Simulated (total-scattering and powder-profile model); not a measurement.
# When intensities mislead: texture in Na₆FeSe₄

Na₆FeSe₄ in the hexagonal space group P6₃mc; a = 9.358 Å and c = 7.239 Å (computed by DFT). The lines were simulated for Cu Kα₁ and Kα₂ radiation, once for crystallites that point in all directions alike and once for a sample with a preferred orientation. Lines that stand closer than their width are drawn as one, and each pattern is scaled to its own strongest.

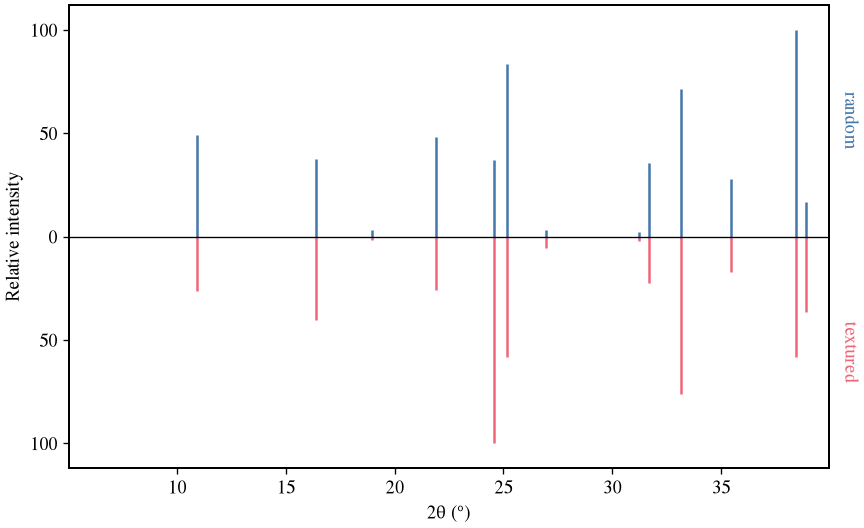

The clearest sign is the peak at 24.6°, (002): 37 % of the strongest in the random powder, 100 % in the textured one. The texture follows the March–Dollase function with parameter 0.7, under 1: crystallites lie mostly with (001) planes parallel to the sample's surface, as plates do, and reflections of planes near to them gain. Whether Na₆FeSe₄ takes this structure at room conditions isn't tested here.
